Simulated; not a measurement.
## H_i (6-fold void) (−1) in a 96-atom cell of MgH2 (Pbcn)

How does the lattice of MgH2 (Pbcn) respond to H_i (6-fold void) at charge −1, and which states lie at the filling edge? The model is a cell of 96 host atoms with 1 H put in.

Main program and level: unnamed code; plane-wave PAW DFT, PBEsol; relaxation and single points of a defect supercell at fixed charge in a uniform background.

## (1) Starting point

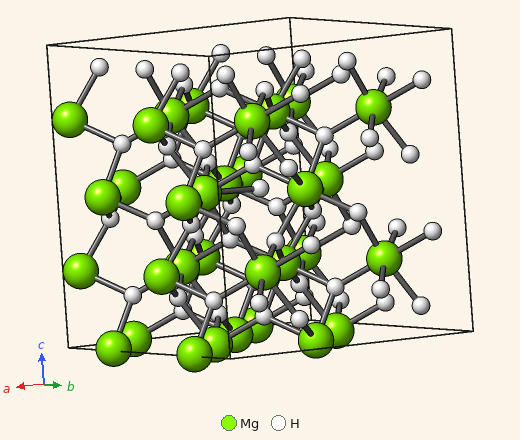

The starting structure, seen from a free direction (magnesium green, hydrogen white).

The cell holds 97 atoms: 32 Mg and 65 H. Its edges and angles: a = 8.952 Å, b = 10.787 Å, c = 9.789 Å, α = 90.0°, β = 90.0°, γ = 90.0°. It derives from MgH2 (space group Pbcn). Nearest the centre at fractional (0.255, 0.313, 0.118): H97 at 0.00 Å, H10 at 1.93 Å, H11 at 1.93 Å, H19 at 1.93 Å, H8 at 1.96 Å, H5 at 1.97 Å, H6 at 2.10 Å, Mg50 at 2.21 Å. The cell carries charge −1.

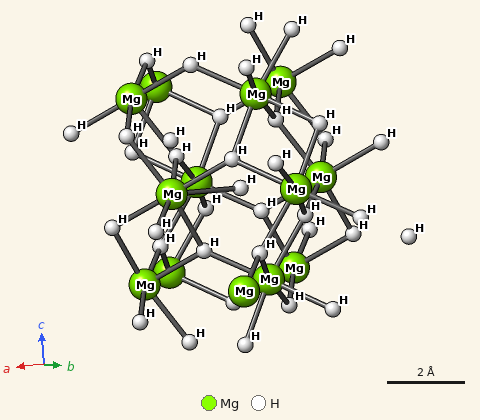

The atoms within 5 Å of the centre. Bonds to atoms that aren't drawn are left out.

Screening for the image-charge correction: ε∞ = (4.23, 4.33, 4.34), ε0 = (11.82, 11.40, 11.83), from a response run on this crystal (DFPT, PBEsol) at that run's own cell.

The cell's shortest repeat is 9.0 Å.

## (2) Geometry, PBEsol

Each atom starts 0.05 Å or so off its site in a random direction. Forces are taken at one point at (¼, ¼, ¼). The cell holds 1 electron more than the neutral one, with a uniform background that keeps it neutral on the whole.

File qm1.relax/input.yaml:

```yaml
crystal:
  lattice:
    - [4.47603151, 0.0, 0.0]
    - [0.0, 5.39366888, 0.0]
    - [0.0, 0.0, 4.89464524]
  atoms:
    - { symbol: Mg, position: [0.5, 0.83046813, 0.75] }
    - { symbol: Mg, position: [0.0, 0.66953187, 0.25] }
    - { symbol: Mg, position: [0.5, 0.16953187, 0.25] }
    - { symbol: Mg, position: [0.0, 0.33046813, 0.75] }
    - { symbol: H, position: [0.72999586, 0.8939272, 0.42110026] }
    - { symbol: H, position: [0.22999586, 0.6060728, 0.57889974] }
    - { symbol: H, position: [0.77000414, 0.6060728, 0.92110026] }
    - { symbol: H, position: [0.27000414, 0.8939272, 0.07889974] }
    - { symbol: H, position: [0.72999586, 0.1060728, 0.92110026] }
    - { symbol: H, position: [0.22999586, 0.3939272, 0.07889974] }
    - { symbol: H, position: [0.77000414, 0.3939272, 0.42110026] }
    - { symbol: H, position: [0.27000414, 0.1060728, 0.57889974] }
  supercell: [2, 2, 2]
  defects:
    - { interstitial: { symbol: H, position: [0.255245, 0.312517, 0.117959] } }
total_charge: -1
basis:
  ecutwfc: 420
  xc_grid: 2
hamiltonian:
  xc: pbesol
kpoints:
  mp_grid: { grid: [1, 1, 1], shift: [0.25, 0.25, 0.25] }
scf:
  occupations: { method: fixed }
  max_iter: 60
output:
  forces: true
  charged_corrections: { epsilon: [4.23, 4.33, 4.34], static_epsilon: [11.82, 11.4, 11.83] }
relax:
  f_tol: 0.02
  max_steps: 80
  random_displacement: { amplitude: 0.05, seed: 8053 }
checkpoint:
  write: "../qm1.relax.run"
  compress: false
  write_wavefunctions: true
  write_every: 100000
```

Launch:

```
dft run input.yaml --threads 4 --pin off --max-ram 7536MiB --backend cpu --events-out ev --progress --plain --runs-dir out
```

Numbers of over 12 decimals in the logs are rounded to 6 here.

Output:

```text
[... repeated set-up lines and file paths are left out, and long positions are rounded to six places ...]
Engine: dft, aarch64-unknown-linux-gnu
Pseudopotentials: kind: paw
Pseudopotential: Mg, paw, valence charge 10, recommended cutoff 420 eV (normal), Mg.paw
Pseudopotential: H, paw, valence charge 1, recommended cutoff 420 eV (normal), H.paw
Functional definition: PBEsol
  exchange = pbesol_x
  correlation = pbesol_c
Crystal: 97 atoms, lattice volume = 945.341 Å³
Basis set: ecut = 420 eV, 18469 PW (Γ), exchange–correlation on 120×150×144 points (8 copies of the dense FFT grid, shifted against one another)
Bands: 290, of which v1, the nominal top of the filled ones, is band 193 counted from 1 (192 counted from 0)
Symmetry: 1 space group operations
k-points: 1
Non-local potential: Mg, projectors of the file, l = 0: 3, l = 1: 2, l = 2: 1
Non-local potential: H, projectors of the file, l = 0: 2, l = 1: 1
PAW form: soft (Blöchl's): semilocal exchange-correlation on the pseudo side does not see the compensation charge
PAW frozen core: Mg, regenerated for the run's functional, and the local potential with it (the file was generated under x = pbe(κ = 0.804, μ = 0.219515), c = pbe(β = 0.066725))
PAW one-centre angular grid: Mg, 110 points (default); XC on 64 Gauss nodes
PAW one-centre angular grid: H, 110 points (default); XC on 64 Gauss nodes
Initial density: superposition of atomic densities (neutral atoms scaled as one to the charged cell's electrons: chi_scale 0, normalization atom), corrected by the library's trained network
Initial wavefunctions: pseudopotential atomic-orbital guess
Functional: x = pbesol(κ = 0.804, μ = 0.123457), c = pbesol(β = 0.046)
SCF iter   1: F=—  HF=-62213.463409 eV  |F-HF|=—  |Δ(HF+E_count)|=         —  Δρ=1.28e-2  dr2=2.15e0  ethr=1.77e-3  ⟨swp⟩=5.0  Hψ=813  notcnv=0  defer=95
preconditioner: auto → Resta (q_TF=auto, 2.350 Å⁻¹)  ε∞=2.6  [insulator: Δε(μ)=1.951 eV  Ē_g=10.890 eV  n_scr=208 (ndim 8)  ℏωp=13.8 eV  f_vac=0.000  ε∞_Penn≈2.6]
SCF iter   2: F=—  HF=-62212.801263 eV  |F-HF|=—  |Δ(HF+E_count)|=   6.62e-1  Δρ=5.28e-3  dr2=2.64e-1  ethr=5.57e-4  ⟨swp⟩=3.0  Hψ=303  notcnv=0  defer=95
SCF iter   3: F=—  HF=-62212.729252 eV  |F-HF|=—  |Δ(HF+E_count)|=   7.20e-2  Δρ=1.49e-3  dr2=2.17e-2  ethr=6.83e-5  ⟨swp⟩=4.0  Hψ=454  notcnv=0  defer=95
SCF iter   4: F=—  HF=-62212.726547 eV  |F-HF|=—  |Δ(HF+E_count)|=   2.71e-3  Δρ=2.20e-4  dr2=1.32e-3  ethr=5.62e-6  ⟨swp⟩=3.0  Hψ=263  notcnv=0  defer=95
SCF iter   5: F=—  HF=-62212.726364 eV  |F-HF|=—  |Δ(HF+E_count)|=   1.82e-4  Δρ=1.09e-4  dr2=2.87e-4  ethr=3.41e-7  ⟨swp⟩=3.0  Hψ=373  notcnv=0  defer=95
SCF iter   6: F=—  HF=-62212.726306 eV  |F-HF|=—  |Δ(HF+E_count)|=   5.79e-5  Δρ=3.20e-5  dr2=2.17e-5  ethr=7.42e-8  ⟨swp⟩=3.0  Hψ=235  notcnv=0  defer=95
SCF iter   7: F=-62212.726301 eV  HF=-62212.726302 eV  |F-HF|=4.50e-7  |Δ(HF+E_count)|=   4.86e-6  Δρ=5.20e-6  dr2=7.43e-7  ethr=2.59e-9  ⟨swp⟩=5.0  Hψ=710  notcnv=0
SCF 1 converged in 7 iterations: F = -62212.726301 eV  dr2 = 7.43e-7
  greatest PAW one-centre occupation: 1.000 electrons in one spin orbital (limit 2), on the Mg atom at site 48 (counted from 0), in its partial waves of l = 0
relax step   1: F+E_penalty+E_count = -62212.72630114 eV  Δ(F+E_penalty+E_count) = +0.000e0 eV  max|allowed force component| = 8.925e-1 eV/Å  Δτ_max = 0.0000 Å  (7 SCF iters, dr2 threshold 1.00e-5 eV, accepted)
[... the SCF cycles and remarks between the steps are left out from here to the last step ...]
relax step   2: F+E_penalty+E_count = -62213.99387812 eV  Δ(F+E_penalty+E_count) = -1.268e0 eV  max|allowed force component| = 3.480e-1 eV/Å  Δτ_max = 0.1949 Å  (5 SCF iters, dr2 threshold 4.98e-5 eV, accepted)
relax step   3: F+E_penalty+E_count = -62214.34304754 eV  Δ(F+E_penalty+E_count) = -3.492e-1 eV  max|allowed force component| = 2.081e-1 eV/Å  Δτ_max = 0.1956 Å  (5 SCF iters, dr2 threshold 7.57e-6 eV, accepted)
relax step   4: F+E_penalty+E_count = -62214.45374736 eV  Δ(F+E_penalty+E_count) = -1.107e-1 eV  max|allowed force component| = 1.580e-1 eV/Å  Δτ_max = 0.2000 Å  (5 SCF iters, dr2 threshold 6.59e-6 eV, accepted)
relax step   5: F+E_penalty+E_count = -62214.52850159 eV  Δ(F+E_penalty+E_count) = -7.475e-2 eV  max|allowed force component| = 1.848e-1 eV/Å  Δτ_max = 0.1955 Å  (5 SCF iters, dr2 threshold 8.92e-6 eV, accepted)
relax step   6: F+E_penalty+E_count = -62214.60804023 eV  Δ(F+E_penalty+E_count) = -7.954e-2 eV  max|allowed force component| = 1.186e-1 eV/Å  Δτ_max = 0.2000 Å  (5 SCF iters, dr2 threshold 1.97e-5 eV, accepted)
relax step   7: F+E_penalty+E_count = -62214.66776039 eV  Δ(F+E_penalty+E_count) = -5.972e-2 eV  max|allowed force component| = 4.805e-2 eV/Å  Δτ_max = 0.1943 Å  (5 SCF iters, dr2 threshold 5.80e-6 eV, accepted)
SCF iter   1: F=—  HF=-62214.673821 eV  |F-HF|=—  |Δ(HF+E_count)|=         —  Δρ=1.33e-3  dr2=1.20e-2  ethr=3.06e-5  ⟨swp⟩=5.0  Hψ=431  notcnv=0  defer=95
SCF iter   2: F=—  HF=-62214.671628 eV  |F-HF|=—  |Δ(HF+E_count)|=   2.19e-3  Δρ=7.14e-4  dr2=3.62e-3  ethr=3.10e-6  ⟨swp⟩=2.0  Hψ=299  notcnv=0  defer=95
SCF iter   3: F=—  HF=-62214.670718 eV  |F-HF|=—  |Δ(HF+E_count)|=   9.10e-4  Δρ=3.96e-5  dr2=1.01e-5  ethr=9.38e-7  ⟨swp⟩=2.0  Hψ=263  notcnv=0  defer=92
SCF iter   4: F=—  HF=-62214.670633 eV  |F-HF|=—  |Δ(HF+E_count)|=   8.54e-5  Δρ=1.09e-5  dr2=6.99e-7  ethr=2.63e-9  ⟨swp⟩=2.0  Hψ=336  notcnv=0  defer=92
SCF iter   5: F=-62214.670633 eV  HF=-62214.670633 eV  |F-HF|=2.28e-9  |Δ(HF+E_count)|=   3.26e-7  Δρ=1.42e-6  dr2=1.64e-8  ethr=2.59e-11  ⟨swp⟩=4.0  Hψ=745  notcnv=0
SCF 8 converged in 5 iterations: F = -62214.670633 eV  dr2 = 1.64e-8
relax step   8: F+E_penalty+E_count = -62214.67063289 eV  Δ(F+E_penalty+E_count) = -2.873e-3 eV  max|allowed force component| = 4.857e-3 eV/Å  Δτ_max = 0.0429 Å  (5 SCF iters, accepted)
NSCF: frozen V_eff on 1 k-points
the band table was solved once a step of the walk had ended and its energy, with any forces and stress, was formed, with the checks that follow a solve (1319 applications of the Hamiltonian). They found nothing against the state; [...]
SCF converged after 5 iterations
Free energy (F): -62214.670633 eV
Harris-Foulkes:  -62214.670633 eV  (|F-HF|=2.28e-9)
Internal energy: -62214.670633 eV  (E = F + TS)
E sigma→0 (E₀):  -62214.670633 eV
Fermi energy:    3.208500 eV
--- Per-component energies (eV) ---
  E_band       = -11868.384751
  E_kinetic    = 3333.197519
  E_local      = -54499.234076  (includes V_loc(G=0)·N_el)
  E_nonlocal   = 3156.745332
  E_hartree    = 19495.501361
  E_xc         = -1513.109606
  E_vxc        = -1966.833879  (∫ρ·V_xc dr)
  E_paw        = -9023.385926  (= ΣΔE_a)
  E_vpaw       = -883.184467  (= ΣTr[D̂ρ^β])
  E_aug_tail   = -0.080102  (compensation charges beyond the density's cutoff)
  E_ewald      = -23166.188726
  E_core_change = 1.883593  (= ΣΔE_core)
  E_smearing   = -0.000000  (= −TS)
  E_closure    = -0.000000  (closes the sum)
  E_deformation_potential = -10.380796  (in the stress; not in F)
  Σ components = -62214.670633   (vs F -62214.670633, Δ=0.00e0)
--- Forces (eV/Å), atoms counted from 1 ---
  atom   1  Mg    -0.00047005    -0.00230872     0.00120259
  atom   2  Mg    -0.00149468    -0.00485728     0.00124642
  atom   3  Mg     0.00008066     0.00242102    -0.00038333
  [... 1 atom left out ...]
  atom   5  H      0.00097883     0.00328722     0.00345293
  atom   6  H     -0.00041003    -0.00000656     0.00120989
  [... 1 atom left out ...]
  atom   8  H      0.00303176    -0.00260620    -0.00010729
  [... 1 atom left out ...]
  atom  10  H      0.00331829     0.00409984     0.00073203
  atom  11  H     -0.00190303     0.00239890    -0.00187749
  [... 7 atoms left out ...]
  atom  19  H     -0.00368382    -0.00042707     0.00442310
  [... 30 atoms left out ...]
  atom  50  Mg     0.00324436    -0.00151153     0.00104648
  [... 46 atoms left out ...]
  atom  97  H     -0.00221756    -0.00206640     0.00171091
  max |Σ_I F_I| component: 4.38e-5 eV/Å
--- Charged-cell corrections in eV (Makov–Payne, q = -1.000 e, ε = [11.820, 11.400, 11.830]) ---
  F (periodic)     = -62214.670633  (uncorrected; the corrections below are reported, never added to it)
  E_corr1          = +0.176251  (monopole, q²α_M/2ε̄L, of the cell on which ε is isotropic)
  F Makov-Payne    = -62214.494382  (F + E_corr1; no measured alignment; for a localised charge, not one spread in a band: unchecked)
  no potential alignment in this run, which stands beside a crystal: run the host's input off dft write-host-input, and read the two finished runs by dft place-levels (neither reads a slab, a wire or a sheet, whose cell leaves a vacuum)
--- Band table (eV) ---
  k-point 0: bands = ["-71.2079", "-71.1901", "-71.1756", "-71.1518", [... 282 left out ...] "13.2221", "13.3774", "13.4310", "13.4962"]
--- Relaxed structure (8 steps of the walk, 8 accepted, 0 SCFs on fresh bases) ---
  F+E_penalty+E_count = -62214.67063289 eV   max|allowed force component| = 4.857e-3 eV/Å
  atoms:
    - { symbol: Mg, position: [0.257802, 0.414840, 0.373507] }
    - { symbol: Mg, position: [0.022970, 0.346078, 0.123362] }
    - { symbol: Mg, position: [0.249292, 0.084043, 0.125339] }
    [... 1 atom left out ...]
    - { symbol: H, position: [0.412144, 0.478373, 0.252228] }
    - { symbol: H, position: [0.112619, 0.303412, 0.300533] }
    [... 1 atom left out ...]
    - { symbol: H, position: [0.077092, 0.486420, -0.003251] }
    [... 1 atom left out ...]
    - { symbol: H, position: [0.119030, 0.198775, 0.036883] }
    - { symbol: H, position: [0.378817, 0.199692, 0.213768] }
    [... 7 atoms left out ...]
    - { symbol: H, position: [0.394471, 0.303246, 0.943640] }
    [... 30 atoms left out ...]
    - { symbol: Mg, position: [0.474434, 0.344069, 0.124606] }
    [... 46 atoms left out ...]
    - { symbol: H, position: [0.248964, 0.388986, 0.112757] }
```

It took 86 s on 4 threads of Arm Neoverse V1, shared host; peak memory 1.7 GiB; 4.9 min of CPU time.

Step by step:

```tsv
step	energy less that of the first step (eV)	largest force component (eV/Å)
1	0.0000	0.8925
2	-1.2676	0.3480
3	-1.6167	0.2081
4	-1.7274	0.1580
5	-1.8022	0.1848
6	-1.8817	0.1186
7	-1.9415	0.0480
8	-1.9443	0.0049
```

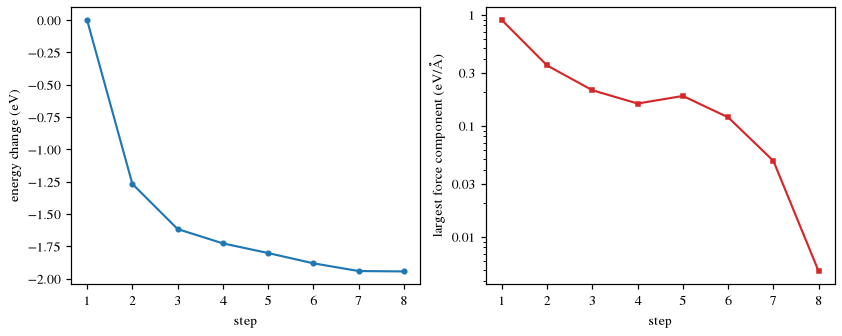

Energy and largest force along the relaxation.

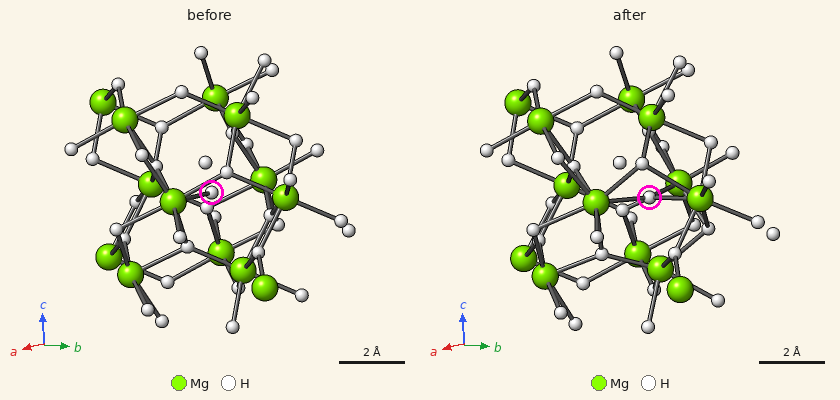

Before and after: the atoms that start within 5 Å of the centre. H97, which moves most, is ringed if it is among them. Bonds to atoms that aren't drawn are left out.

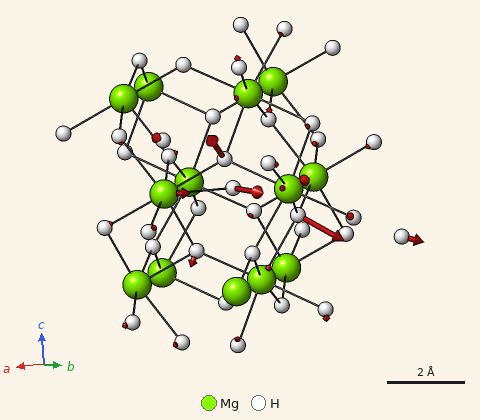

Displacements in the relaxation from the typed sites near the centre, exaggerated, the mean shift taken out; the longest in the cell stands for 0.83 Å. Bonds to atoms that aren't drawn are left out.

The atoms that moved most (Å, from the sites as typed, ahead of the random displacement, the mean shift of all atoms taken out):

```tsv
atom	dx	dy	dz	length
H97	-0.054	0.822	-0.056	0.826
H8	-0.516	0.423	-0.423	0.790
H5	0.425	0.336	0.403	0.675
H93	-0.245	0.110	-0.089	0.283
Mg50	-0.226	0.098	-0.009	0.247
Mg2	0.208	0.120	-0.021	0.241
H84	0.179	0.079	0.067	0.207
H19	0.087	0.000	-0.170	0.191
```

The largest force component ends at 0.0049 eV/Å, within the tolerance of 0.02 eV/Å. The energy fell by 1.94 eV, counted from the randomly displaced start.

Neighbours of H97 at the end:

```tsv
atom	distance (Å)
Mg27	2.041
Mg2	2.078
Mg50	2.079
H8	2.182
H5	2.220
Mg13	2.256
H19	2.301
H6	2.392
```

[end of part 1 of 2]

[Logs are printed without paths, hosts, clocks, repeated set-up lines and the standing remarks that a program may print on its own settings, such as how far it seeks lower states.]

[Hosts, paths, dates, database ids (printed as entryN), source tags and the programs' standing remarks are cut or masked in the printed files.]

[A defect's name tells the site on which it was built; relaxed atoms can leave that site.]

[For some hosts the program warned that the k-mesh of the response run may be too coarse for force constants and the static dielectric constant; such warnings are not shown here.]
